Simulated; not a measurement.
# MgO (P6_3/mmc): convergence test of the k-point mesh in Python

How fine a k-point mesh does MgO (P6_3/mmc) need? The task is a convergence test of the k-point mesh, for MgO (P6_3/mmc).

Computed with an electronic-structure code, driven from Python. Level of theory: DFT LDA, plane waves, PAW.

**1. Starting point**

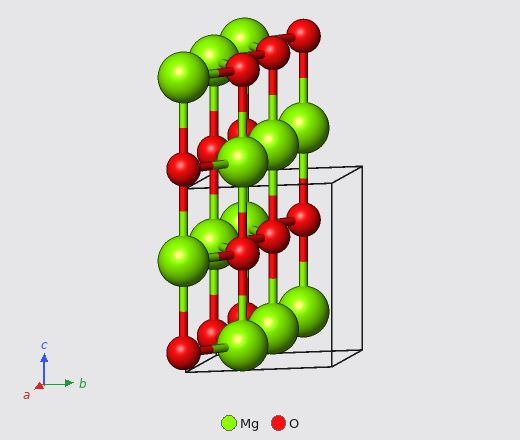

The starting structure, viewed slightly off an axis; magnesium green, oxygen red. 3×1×2 cells are drawn. Atoms on cell faces are repeated.

The script holds or builds the structure itself.

**2. The code**

Input file run_kconv.py:

```python
'''k-point test for MgO.'''

import logging
import sys

import dft as az
import pandas as pd

logging.basicConfig(stream=sys.stdout, format='%(name)s: %(message)s')
log = logging.getLogger('dft_job')
log.setLevel(logging.INFO)

lattice = az.Lattice.of(
    (3.48637786, 0.0, 0.0),
    (-1.74318893, 3.0192918, 0.0),
    (0.0, 0.0, 4.17804122),
)
sites = [
    ('Mg', (2 / 3, 1 / 3, 0.75)),
    ('Mg', (1 / 3, 2 / 3, 0.25)),
    ('O', (2 / 3, 1 / 3, 0.25)),
    ('O', (1 / 3, 2 / 3, 0.75)),
]
structure = az.Crystal(lattice=lattice)
for symbol, position in sites:
    structure = structure.atom(symbol, position)

calculation = (
    structure.calculation()
    .functional(az.Functional.LDA)
    .occupations(az.OccupationsMethod.FERMI_DIRAC, width=0.01)
)

rows = []
for value in [1.0, 0.6, 0.4, 0.3]:
    rep = calculation.kpoints(spacing=value).run().report
    rows.append((value, rep['free_energy_ev'] / len(rep['lattice']['sites']), rep['n_iterations'], rep['n_kpoints']))

table = pd.DataFrame(rows, columns=['spacing (1/A)', 'F/atom (eV)', 'iterations', 'k-points'])
print(table.round(5).to_string(index=False))

# the last row is the reference
for row in rows[:-1]:
    shift = 1000 * (row[1] - rows[-1][1])
    log.info(f'{row[0]}: {shift:+.2f} meV/atom' + ('  (within 1 meV)' if abs(shift) < 1 else ''))
```

**3. The input behind the calls**

The engine receives this input (first run):

```yaml
crystal:
  lattice:
    - [3.48637786, 0.0, 0.0]
    - [-1.74318893, 3.0192918, 0.0]
    - [0.0, 0.0, 4.17804122]
  atoms:
    - { symbol: Mg, position: [0.6666666666666666, 0.3333333333333333, 0.75] }
    - { symbol: Mg, position: [0.3333333333333333, 0.6666666666666666, 0.25] }
    - { symbol: O, position: [0.6666666666666666, 0.3333333333333333, 0.25] }
    - { symbol: O, position: [0.3333333333333333, 0.6666666666666666, 0.75] }
kpoints:
  mp_grid:
    kspacing: 1.0
hamiltonian:
  xc: lda
scf:
  occupations:
    method: fermi_dirac
    width: 0.01
```

**4. Launch**

On the command line:

```bash
$ python run_kconv.py
```

What it wrote:

```text
DeckWarning: basis.ecutwfc = 420 eV, auto-derived from the records' recommended cutoffs: set by Mg (normal level)
 spacing (1/A)  F/atom (eV)  iterations  k-points
           1.0  -1229.94576           6         6
           0.6  -1229.94959           6         8
           0.4  -1229.95015           6        21
           0.3  -1229.95024           6        32
dft_job: 1.0: +4.49 meV/atom
dft_job: 0.6: +0.65 meV/atom  (within 1 meV)
dft_job: 0.4: +0.09 meV/atom  (within 1 meV)
```

(Warnings from the package without file and line.)

Run time: 2.6 s. Hardware: 1 thread of Arm Neoverse V2, shared host; peak memory 0.38 GiB.

**5. Inputs of later runs**

The engine's inputs for the other runs:

Run 2, against run 1:

```diff
@@ -13 +13 @@
-    kspacing: 1.0
+    kspacing: 0.6
```

Run 3, against run 1:

```diff
@@ -13 +13 @@
-    kspacing: 1.0
+    kspacing: 0.4
```

Run 4, against run 1:

```diff
@@ -13 +13 @@
-    kspacing: 1.0
+    kspacing: 0.3
```

**6. Run by run**

The 4 runs, in the order started:

| run | k spacing | energy from run 4 (meV/atom) | SCF cycles | CPU time (s) |
| --- | --- | --- | --- | --- |
| 1 | 1 | 4.49 | 6 | 0.27 |
| 2 | 0.6 | 0.65 | 6 | 0.25 |
| 3 | 0.4 | 0.09 | 6 | 0.52 |
| 4 | 0.3 | 0.00 | 6 | 0.75 |

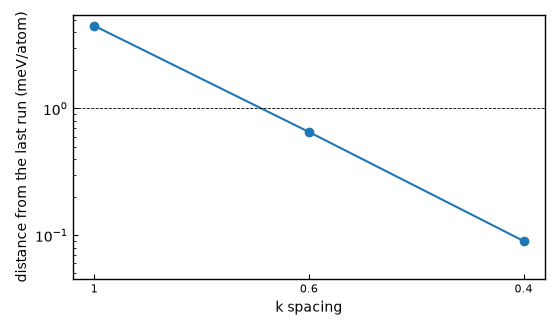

How far each run lies from the last one; the dashed line marks 1 meV/atom.

**7. Results**

```
                              quantity           value
                         runs compared               4
       last run but one, from the last  +0.09 meV/atom
within 5 meV/atom of the last run from               1
```

What this shows: From a spacing of 0.6 (4×4×3) on it stays within 1 meV an atom of the value at a spacing of 0.3 (7×7×6); the first row (a spacing of 1.0 (3×3×2)) is off by 4.5 meV and the last but one by 0.09 meV. The structure comes from a database of computed cells and needn't be a stable or known phase. Shifts are counted from the finest mesh, which is itself no proven limit.
